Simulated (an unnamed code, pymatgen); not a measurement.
# Which functional gets the lattice constants of BiTe right?

BiTe (space group P3̄m1, No. 164); a = 4.423 Å and c = 24.002 Å, as measured (doi:10.1107/S0567740879002788). The cell and the atoms were relaxed at zero pressure with three functionals in the unnamed code.

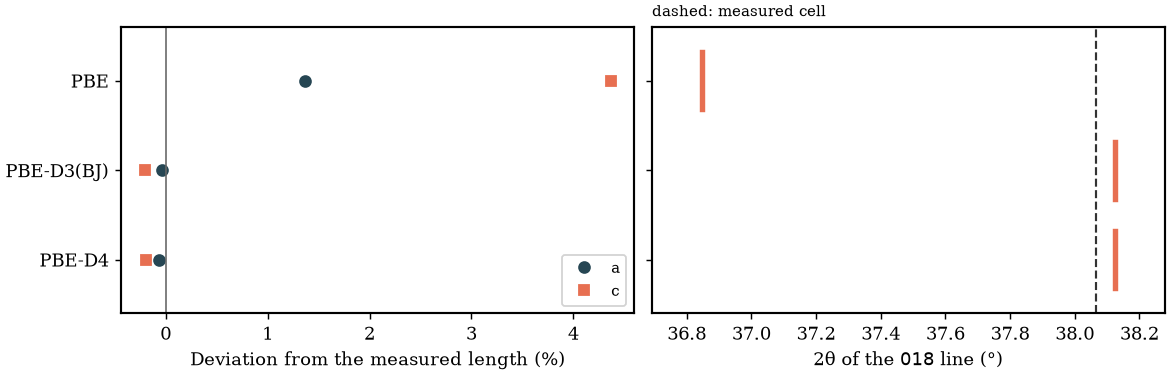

PBE-D4 and PBE-D3(BJ) come closest to the measured volume (−0.3 % and −0.3 %); PBE-D4 gives the smallest cell (−0.3 %) and PBE the largest (+7.2 %). The dispersion correction in PBE-D4 makes the cell's volume 7.0 % smaller than with PBE alone, most of all along c. In a powder pattern that matters: with Cu Kα₁ radiation (1.5406 Å) the (018) line stands at 38.07° for the measured cell and between 36.85° and 38.12° for the computed ones. The computed cells leave out thermal expansion and zero-point motion, which usually make a real cell slightly larger; the temperature of the measurement isn't recorded.

```
functional  a (Å)   c (Å)  volume (%)
  measured  4.423  24.002            
    PBE-D4  4.420  23.955        −0.3
PBE-D3(BJ)  4.421  23.952        −0.3
       PBE  4.483  25.050        +7.2
```

Measured cost of the runs behind these results (BiTe), all on 4 threads of Intel Xeon Platinum 8375C at 2.90GHz (Ice Lake), shared host:

| program | run | level | atoms | k-mesh | cutoff | wall time |
| --- | --- | --- | --- | --- | --- | --- |
| pymatgen | X-ray powder pattern | – | – | – | – | 1.8 s |
| unnamed code | cell relaxation | PBE | 12 | 9×9×2 | 420 eV | 96 s |
| unnamed code | cell relaxation | PBE-D3(BJ) | 12 | 9×9×2 | 420 eV | 71 s |
| unnamed code | cell relaxation | PBE-D4 | 12 | 9×9×2 | 420 eV | 71 s |
